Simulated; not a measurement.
# Energy along a hop: V_O in NbPO₅

An O vacancy in NbPO₅ (P4/n), in a supercell of 56 atoms with charge +2. A path for an O atom between two relaxed sites was found by the nudged elastic band method with three images, the highest of which climbs to the saddle (HSE06). Points are images; the line only guides the eye.

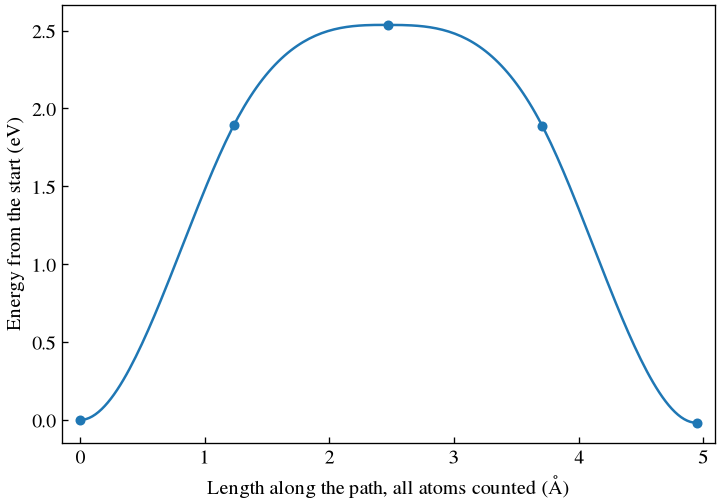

The barrier is 2.54 eV, the same both ways to within 0.02 eV. At the highest image the moving O atom is 1.47 Å from its nearest neighbour, a P atom, against 1.51 Å at the start. With an assumed attempt frequency of 10¹³ per second, that means practically no hops at 300 K. Charged cells stand in a uniform background. Whether NbPO₅ takes this structure at room conditions isn't tested here.

Values given without a source come from calculations.

Run time: 94 s on 1 × NVIDIA GB200 with 32 threads of Arm Neoverse V2, shared host (nudged elastic band, HSE06, Nb8P8O39, 55 atoms, charge +2, k-mesh 1×1×1, cutoff 420 eV).
